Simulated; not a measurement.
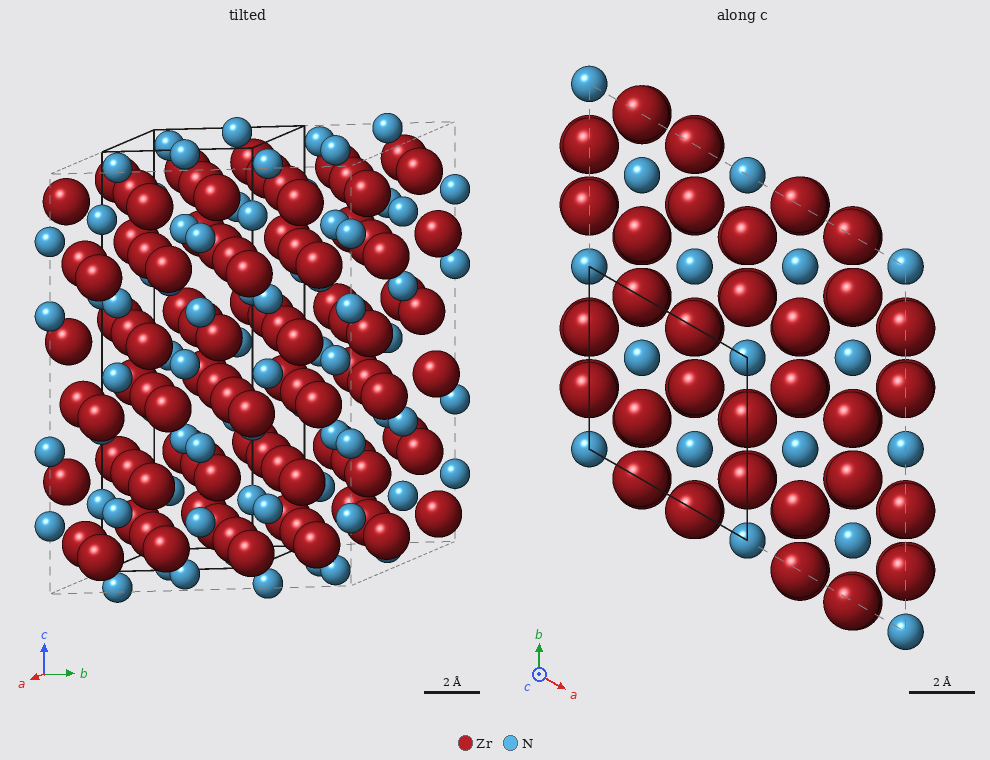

Spheres-only drawing of the structure, looking slightly off an axis and along the c axis. One conventional unit cell is drawn solid; the view covers 2×2×1 cells.

Notes on the structure:

- It has the composition Zr3N2.
- Space group: R-3c (No. 167). Lattice: rhombohedral (trigonal R).
- Atoms per cell: 30 (18 Zr, 12 N).

Starting structure: a structure listed in the Materials Project. The atoms were relaxed in a fixed cell with DFT PBEsol, scalar-relativistic, plane waves, PAW.

At this level of theory the run's own cell isn't at rest (stretched, at -5 GPa), so its distances can differ from those at equilibrium, the more so the softer the solid.

Run time: the PBEsol relaxation behind this (10 atoms in its input) took 46 s on 2 threads of AMD EPYC 9R45 (Zen 5), with a peak memory of 1.3 GiB. The host was shared with other jobs. The program was a development build.
